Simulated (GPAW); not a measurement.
GaAs (P6_3mc), treated twice.

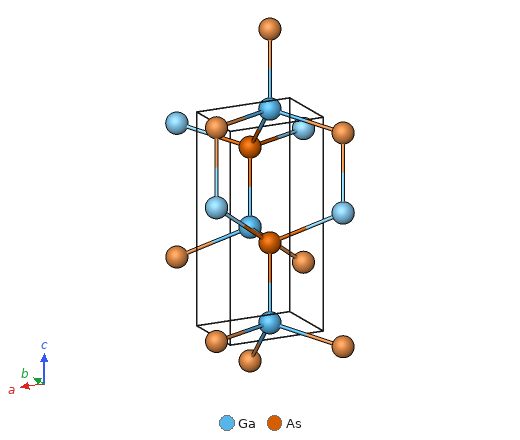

The structure (gallium blue, arsenic orange). Some periodic images of atoms are drawn too.

Symmetry: P6_3mc, No. 186, hexagonal system. Conventional cell: a = 3.994 Å, b = 3.994 Å, c = 6.586 Å, α = 90.00°, β = 90.00°, γ = 120.00°. Ga has 4 As at 2.45 to 2.46 Å nearest. Nearest to As lie 4 Ga at 2.45 to 2.46 Å. Farther neighbours are not listed.

```xyz
4
Lattice="3.9936 0.0000 0.0000 -1.9968 3.4586 0.0000 0.0000 0.0000 6.5861" Properties=species:S:1:pos:R:3 pbc="T T T"
Ga    0.0000    2.3057    6.5861
Ga    1.9968    1.1529    3.2931
As    0.0000    2.3057    2.4633
As    1.9968    1.1529    5.7564
```

The cell and positions are those that the Materials Project relaxed with its own functionals (PBE, PBE+U or r2SCAN), kept fixed. This is not the form that GaAs usually takes at ambient conditions.

The first (GPAW, G0W0 on LDA, PAW, 3×3×2 mesh, 206 bands, screening to 100 eV, Godby-Needs plasmon pole) moved the gap on the mesh from 0.31 eV to 1.50 eV.

What gap does the second give (GPAW, G0W0 on LDA, PAW, 3×3×2 mesh, 206 bands, screening to 100 eV, multipole)?

1.52 eV, that is +0.01 eV from the first. These two treatments agree here; that need not hold for other pole counts or grids.

These stock PAW sets were not made for GW; the filled d or f shell of As and Ga lies in the frozen core, which bears on start and correction.

In the G0W0 run levels were corrected at 1 k point alone, so a gap called «on the mesh» is the least over those, and an edge elsewhere would be missed.

Wall times in the study that this comes from, which may hold more runs than are used here (GPAW, LDA, GaAs, 4 atoms, k-mesh 3×3×2, cutoff 450 eV), all on 4 MPI ranks of Arm Neoverse V2, shared host:

| run | bands | screening cutoff | frequencies | wall time |
| --- | --- | --- | --- | --- |
| states at fixed density | 216 | – | – | 16 s |
| G0W0 | 206 | 100 eV | plasmon pole | 14 s |
| G0W0 | 206 | 100 eV | – | 29 s |

Each time is that of one step. Some steps read the files of earlier runs, which need not all be listed here.

[Paths, hosts, dates, memory and timing lines, banners, echoed tables and standing remarks are left out of the program output.]

[Logs are printed without paths, hosts, clocks, repeated set-up lines and the standing remarks that a program may print on its own settings, such as how far it seeks lower states.]

[Runs of the session that timed out or met a known fault of the program may be left out.]

[Hosts, paths, dates, database ids (printed as entryN), source tags and the programs' standing remarks are cut or masked in the printed files.]
